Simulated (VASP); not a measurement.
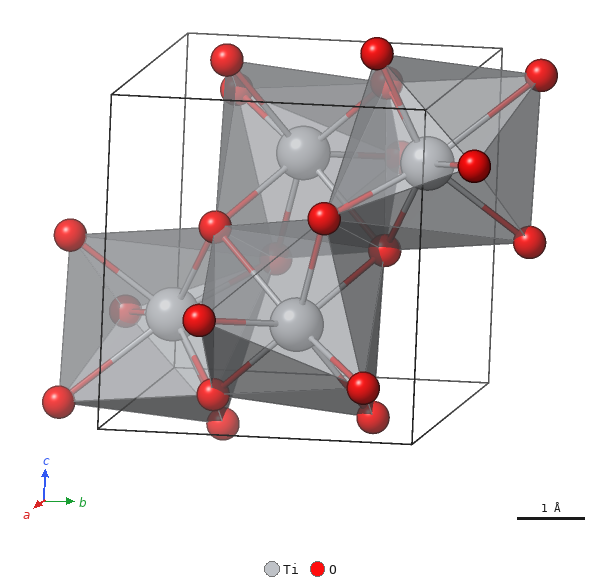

Figure 1. The input geometry (polyhedral view of the cell of the calculation, seen slightly off an axis; polyhedra are completed across the faces of the cell).

# Run report: TiO₂, ELF calculation (part 1 of 2)

- system: TiO₂ (P2₁/c, 12 atoms in the cell)
- method: Kohn-Sham DFT of a periodic cell, PBEsol, VASP PAW PBE potentials, recommended, no spin polarisation (VASP 6.6.1)

The structure derives from a Materials Project entry.

## INCAR
```
SYSTEM = TiO2
ALGO = Fast
EDIFF = 1E-7
ENCUT = 520
GGA = PS
ISIF = 2
ISMEAR = 0
LASPH = .TRUE.
LCHARG = .TRUE.
LELF = .TRUE.
LREAL = .FALSE.
LWAVE = .FALSE.
NELM = 80
PREC = Accurate
SIGMA = 0.02
```

## KPOINTS
```
k-points
0
G
  5 5 5
  0 0 0
```

## POSCAR
```
TiO2
1.0
    4.8126997814      0.0000000000      0.0000000000
    0.0000000000      4.8718844600      0.0000000000
   -0.8628854487      0.0000000000      4.9665942755
Ti O
4 8
Direct
    0.2774352600      0.0528083600      0.2131482700
    0.7225647400      0.5528083600      0.2868517300
    0.7225647400      0.9471916400      0.7868517300
    0.2774352600      0.4471916400      0.7131482700
    0.0638382200      0.1769655200      0.8515567400
    0.9361617800      0.6769655200      0.6484432600
    0.9361617800      0.8230344800      0.1484432600
    0.0638382200      0.3230344800      0.3515567400
    0.4453609900      0.7576317400      0.4667718600
    0.5546390100      0.2576317400      0.0332281400
    0.5546390100      0.2423682600      0.5332281400
    0.4453609900      0.7423682600      0.9667718600
```

Run as:
```bash
cat potpaw_PBE.64/Ti_sv/POTCAR potpaw_PBE.64/O/POTCAR > POTCAR
mpirun -np 1 vasp_std > vasp.out
```

## OSZICAR
```
N       E                     dE             d eps       ncg     rms          rms(c)
DAV:   1     0.153745415125E+04    0.15375E+04   -0.48072E+04  4446   0.205E+03
DAV:   2     0.190899885270E+03   -0.13466E+04   -0.12926E+04  4464   0.635E+02
DAV:   3    -0.120998842948E+03   -0.31190E+03   -0.30196E+03  5760   0.253E+02
DAV:   4    -0.144307842438E+03   -0.23309E+02   -0.23237E+02  6420   0.768E+01
DAV:   5    -0.145521377632E+03   -0.12135E+01   -0.12129E+01  6803   0.150E+01    0.437E+01
RMM:   6    -0.112589879350E+03    0.32931E+02   -0.21206E+02  6762   0.636E+01    0.134E+01
RMM:   7    -0.111447918154E+03    0.11420E+01   -0.16106E+01  6387   0.206E+01    0.998E+00
RMM:   8    -0.111819717076E+03   -0.37180E+00   -0.77117E+00  6991   0.123E+01    0.371E+00
RMM:   9    -0.111975481353E+03   -0.15576E+00   -0.28300E+00  7510   0.692E+00    0.188E+00
RMM:  10    -0.112100995622E+03   -0.12551E+00   -0.12321E+00  8350   0.309E+00    0.297E+00
RMM:  11    -0.112126903400E+03   -0.25908E-01   -0.41563E-01  7292   0.266E+00    0.221E+00
RMM:  12    -0.112135714766E+03   -0.88114E-02   -0.17066E-01  8307   0.143E+00    0.208E+00
RMM:  13    -0.112141662892E+03   -0.59481E-02   -0.62671E-02  8535   0.703E-01    0.226E+00
RMM:  14    -0.112142465394E+03   -0.80250E-03   -0.18648E-02  7911   0.421E-01    0.236E+00
RMM:  15    -0.112139643077E+03    0.28223E-02   -0.87669E-03  6746   0.558E-01    0.198E+00
RMM:  16    -0.112136756807E+03    0.28863E-02   -0.26420E-02  8436   0.800E-01    0.134E+00
RMM:  17    -0.112136734102E+03    0.22706E-04   -0.20520E-03  7769   0.222E-01    0.144E+00
RMM:  18    -0.112136832144E+03   -0.98043E-04   -0.11873E-03  8684   0.119E-01    0.141E+00
RMM:  19    -0.112137019880E+03   -0.18774E-03   -0.34484E-04  7888   0.932E-02    0.135E+00
RMM:  20    -0.112137627373E+03   -0.60749E-03   -0.14312E-03  8441   0.193E-01    0.121E+00
RMM:  21    -0.112136299888E+03    0.13275E-02   -0.60781E-03  8592   0.406E-01    0.152E+00
RMM:  22    -0.112135221356E+03    0.10785E-02   -0.45089E-03  8653   0.321E-01    0.163E+00
RMM:  23    -0.112131441991E+03    0.37794E-02   -0.80317E-03  8862   0.553E-01    0.106E+00
RMM:  24    -0.112130744029E+03    0.69796E-03   -0.10228E-02  8853   0.524E-01    0.480E-01
RMM:  25    -0.112130950741E+03   -0.20671E-03   -0.21585E-03  8534   0.210E-01    0.279E-01
RMM:  26    -0.112130702276E+03    0.24846E-03   -0.42622E-04  7964   0.114E-01    0.191E-01
RMM:  27    -0.112130419668E+03    0.28261E-03   -0.35990E-04  7603   0.859E-02    0.143E-01
RMM:  28    -0.112130186098E+03    0.23357E-03   -0.56161E-04  7723   0.828E-02    0.742E-02
RMM:  29    -0.112130124028E+03    0.62070E-04   -0.55100E-04  7452   0.818E-02    0.375E-02
RMM:  30    -0.112130119886E+03    0.41422E-05   -0.46089E-05  7661   0.306E-02    0.253E-02
RMM:  31    -0.112130120344E+03   -0.45783E-06   -0.18143E-05  8012   0.168E-02    0.269E-02
RMM:  32    -0.112130115684E+03    0.46601E-05   -0.11507E-05  6924   0.222E-02    0.110E-02
RMM:  33    -0.112130115449E+03    0.23458E-06   -0.75238E-06  7109   0.111E-02    0.758E-03
RMM:  34    -0.112130115735E+03   -0.28626E-06   -0.41563E-06  8140   0.961E-03    0.140E-03
RMM:  35    -0.112130115791E+03   -0.55383E-07   -0.66729E-07  4314   0.398E-03
   1 F= -.11213012E+03 E0= -.11213012E+03  d E =-.143411E-25
```

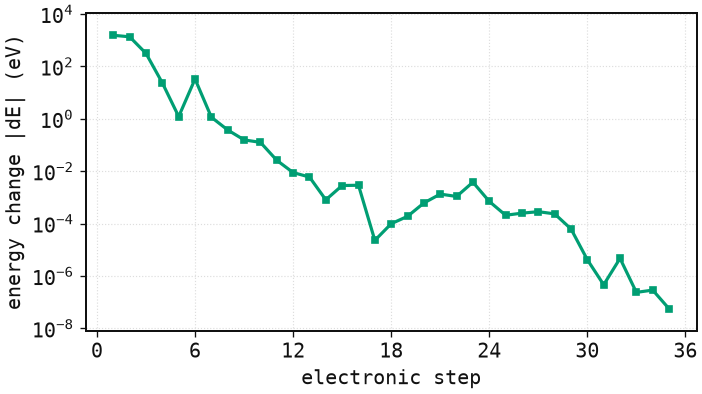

Figure 2. Convergence of the self-consistent field: energy change |dE| against the electronic step. It takes 35 electronic steps. The density is held fixed in the first few steps, and dE rises again when its update begins.

## Parts of OUTCAR
```
SYSTEM = TiO2
   EDIFF = 1E-7
   ENCUT = 520
   GGA = PS
   ISIF = 2
   ISMEAR = 0
   LASPH = .TRUE.
   LREAL = .FALSE.
   NELM = 80
   PREC = Accurate

 ion  position               nearest neighbor table
   1  0.277  0.053  0.213-   8 1.88   7 1.97   9 2.00  10 2.00   5 2.03  11 2.12  12 2.20
   2  0.723  0.553  0.287-   7 1.88   8 1.97  10 2.00   9 2.00   6 2.03  12 2.12  11 2.20
   3  0.723  0.947  0.787-   6 1.88   5 1.97  11 2.00  12 2.00   7 2.03   9 2.12  10 2.20
   4  0.277  0.447  0.713-   5 1.88   6 1.97  12 2.00  11 2.00   8 2.03  10 2.12   9 2.20
   5  0.064  0.177  0.852-   4 1.88   3 1.97   1 2.03
   6  0.936  0.677  0.648-   3 1.88   4 1.97   2 2.03
   7  0.936  0.823  0.148-   2 1.88   1 1.97   3 2.03
   8  0.064  0.323  0.352-   1 1.88   2 1.97   4 2.03
   9  0.445  0.758  0.467-   1 2.00   2 2.00   3 2.12   4 2.20
  10  0.555  0.258  0.033-   2 2.00   1 2.00   4 2.12   3 2.20
  11  0.555  0.242  0.533-   3 2.00   4 2.00   1 2.12   2 2.20
  12  0.445  0.742  0.967-   4 2.00   3 2.00   2 2.12   1 2.20

  LATTYP: Found a simple monoclinic cell.
 ALAT       =     4.8126997814
 B/A-ratio  =     1.0122976045
 C/A-ratio  =     1.0474359860
 COS(beta)  =    -0.1711736391

  Lattice vectors:

 A1 = (   4.8126997814,   0.0000000000,   0.0000000000)
 A2 = (   0.0000000000,   4.8718844600,   0.0000000000)
 A3 = (  -0.8628854487,   0.0000000000,   4.9665942755)

Analysis of symmetry for initial positions (statically):
=====================================================================
 Subroutine PRICEL returns:
 Original cell was already a primitive cell.

 Routine SETGRP: Setting up the symmetry group for a
 simple monoclinic supercell.

 Subroutine GETGRP returns: Found  4 space group operations
 (whereof  2 operations were pure point group operations)
 out of a pool of  4 trial point group operations.

The static configuration has the point symmetry S_2 .
 The point group associated with its full space group is C_2h.

Analysis of symmetry for dynamics (positions and initial velocities):
=====================================================================
 Subroutine PRICEL returns:
 Original cell was already a primitive cell.

 Routine SETGRP: Setting up the symmetry group for a
 simple monoclinic supercell.

 Subroutine GETGRP returns: Found  4 space group operations
 (whereof  2 operations were pure point group operations)
 out of a pool of  4 trial point group operations.

The dynamic configuration has the point symmetry S_2 .
 The point group associated with its full space group is C_2h.

 Subroutine INISYM returns: Found  4 space group operations
 (whereof  2 operations are pure point group operations),
 and found     1 'primitive' translations

----------------------------------------------------------------------------------------

                                     Primitive cell

  volume of cell :     116.4513

  direct lattice vectors                    reciprocal lattice vectors
     4.812699781  0.000000000  0.000000000     0.207783582  0.000000000  0.036099874
     0.000000000  4.871884460  0.000000000     0.000000000  0.205259383  0.000000000
    -0.862885449  0.000000000  4.966594276     0.000000000  0.000000000  0.201345217

  length of vectors
     4.812699781  4.871884460  5.040994941     0.210896225  0.205259383  0.201345217

  position of ions in fractional coordinates (direct lattice)
     0.277435260  0.052808360  0.213148270
     0.722564740  0.552808360  0.286851730
     0.722564740  0.947191640  0.786851730
     0.277435260  0.447191640  0.713148270
     0.063838220  0.176965520  0.851556740
     0.936161780  0.676965520  0.648443260
     0.936161780  0.823034480  0.148443260
     0.063838220  0.323034480  0.351556740
     0.445360990  0.757631740  0.466771860
     0.554639010  0.257631740  0.033228140
     0.554639010  0.242368260  0.533228140
     0.445360990  0.742368260  0.966771860

  ion indices of the primitive-cell ions
   primitive index   ion index
                 1           1
                 2           2
                 3           3
                 4           4
                 5           5
                 6           6
                 7           7
                 8           8
                 9           9
                10          10
                11          11
                12          12

----------------------------------------------------------------------------------------

 KPOINTS: k-points

Automatic generation of k-mesh.
 Grid dimensions read from file:
 generate k-points for:    5    5    5

 Generating k-lattice:

  Cartesian coordinates                     Fractional coordinates (reciprocal lattice)
     0.041556716  0.000000000  0.007219975     0.200000000  0.000000000  0.000000000
     0.000000000  0.041051877  0.000000000     0.000000000  0.200000000  0.000000000
     0.000000000  0.000000000  0.040269043     0.000000000  0.000000000  0.200000000

  Length of vectors
     0.042179245  0.041051877  0.040269043

  Shift w.r.t. Gamma in fractional coordinates (k-lattice)
     0.000000000  0.000000000  0.000000000

 Subroutine IBZKPT returns following result:
 ===========================================

 Found     39 irreducible k-points:

 Following reciprocal coordinates:
            Coordinates               Weight
  0.000000  0.000000  0.000000      1.000000
  0.200000  0.000000  0.000000      2.000000
  0.400000  0.000000 -0.000000      2.000000
  0.000000  0.200000  0.000000      2.000000
  0.200000  0.200000  0.000000      4.000000
  0.400000  0.200000 -0.000000      4.000000
  0.000000  0.400000  0.000000      2.000000
  0.200000  0.400000  0.000000      4.000000
  0.400000  0.400000 -0.000000      4.000000
  0.000000  0.000000  0.200000      2.000000
  0.200000  0.000000  0.200000      2.000000
  0.400000  0.000000  0.200000      2.000000
 -0.400000  0.000000  0.200000      2.000000
 -0.200000  0.000000  0.200000      2.000000
  0.000000  0.200000  0.200000      4.000000
  0.200000  0.200000  0.200000      4.000000
  0.400000  0.200000  0.200000      4.000000
 -0.400000  0.200000  0.200000      4.000000
 -0.200000  0.200000  0.200000      4.000000
  0.000000  0.400000  0.200000      4.000000
  0.200000  0.400000  0.200000      4.000000
  0.400000  0.400000  0.200000      4.000000
 -0.400000  0.400000  0.200000      4.000000
 -0.200000  0.400000  0.200000      4.000000
 [... further k-points ...]
   k-points           NKPTS =     39   k-points in BZ     NKDIM =     39   number of bands    NBANDS=     57
   number of dos      NEDOS =    301   number of ions     NIONS =     12
   total plane-waves  NPLWV =  51840
   dimension x,y,z NGX =    36 NGY =   36 NGZ =   40
   dimension x,y,z NGXF=    72 NGYF=   72 NGZF=   80
   ions per type =               4   8
   NGX,Y,Z   is equivalent  to a cutoff of  12.44, 12.28, 13.19 a.u.
   NGXF,Y,Z  is equivalent  to a cutoff of  24.87, 24.57, 26.38 a.u.
 SYSTEM =  TiO2
   PREC   = accura    normal or accurate (medium, high low for compatibility)
   ISTART =      0    job   : 0-new  1-cont  2-samecut
   ICHARG =      2    charge: 1-file 2-atom 10-const
   ISPIN  =      1    spin polarized calculation?
   LNONCOLLINEAR =      F non collinear calculations
   LSORBIT =      F    spin-orbit coupling
   LASPH  =      T    aspherical Exc in radial PAW
   ENCUT  =  520.0 eV  38.22 Ry    6.18 a.u.   8.95  9.06  9.37*2*pi/ulx,y,z
   NELM   =     80;   NELMIN=  2; NELMDL= -5     # of ELM steps
   EDIFF  = 0.1E-06   stopping-criterion for ELM
   LREAL  =      F    real-space projection
   EDIFFG = 0.1E-05   stopping-criterion for IOM
   NSW    =      0    number of steps for IOM
   IBRION =     -1    ionic relax: 0-MD 1-quasi-New 2-CG
   NFREE  =      0    steps in history (QN), initial steepest desc. (CG)
   ISIF   =      2    stress and relaxation
   ISYM   =      2    0-nonsym 1-usesym 2-fastsym
   POTIM  = 0.5000    time-step for ionic-motion
   TEBEG  =    0.0;   TEEND  =   0.0 temperature during run
   PSTRESS=    0.0 pullay stress
   NELECT =      96.0000    total number of electrons
   NUPDOWN=      -1.0000    fix difference up-down
   EMIN   =  10.00;   EMAX   =-10.00  energy-range for DOS
   EFERMI =   0.00;   METHOD = LEGACY
   ISMEAR =     0;   SIGMA  =   0.02  broadening in eV -4-tet -1-fermi 0-gaus
   EFERMI_NEDOS =   21; number of points for ismear=-14 and -15
   IALGO  =     68    algorithm
   IMIX   =      4    mixing-type and parameters
     AMIX     =   0.40;   BMIX     =  1.00
     AMIX_MAG =   1.60;   BMIX_MAG =  1.00
  volume/ion in A,a.u.               =       9.70        65.49
  Fermi-wavevector in a.u.,A,eV,Ry     =   1.535031  2.900788 32.059674  2.356320
  Thomas-Fermi vector in A             =   2.641876
   LORBIT       =      0    0 simple, 1 ext, 2 COOP (PROOUT), +10 PAW based schemes
   GGA     = PS    functional components
   LHFCALC =     F    Hartree Fock is set to
   AEXX    =    0.0000 exact exchange contribution
   IVDW    =     0    specifies the selected vdW correction
   LEPSILON=     F    determine dielectric tensor
   LRPA    =     F    only Hartree local field effects (RPA)
 non-spin polarized calculation
 RMM-DIIS sequential band-by-band and
 Gauss-broadening in eV      SIGMA  =   0.02
  energy-cutoff  :      520.00
  volume of cell :      116.45
 maximum number of plane-waves:      3155
   NGX = 17   NGY = 19   NGZ = 19

 number of electron      95.9999990 magnetization

 Free energy of the ion-electron system (eV)
  ---------------------------------------------------
  ext. energy  EPLUGINS =         0.00000000
  ---------------------------------------------------
  free energy    TOTEN  =      -112.13011579 eV

  energy without entropy =     -112.13011579  energy(sigma->0) =     -112.13011579

 E-fermi :   5.6853     XC(G=0): -12.1508     alpha+bet :-14.7935

 val. band max:        5.5436357659   @ k =   0.0000   0.0000   0.0000
 cond. band min:       7.8219050684   @ k =   0.4000   0.0000  -0.0000
 fundamental gap:      2.2782693024
 Fermi energy:         5.6853318062
```

The VASP run behind this (12 atoms in its input) took 6.4 min (wall time) on one MPI rank of Intel Xeon Platinum 8559C (Emerald Rapids). The host was shared with other jobs, which can slow a run.
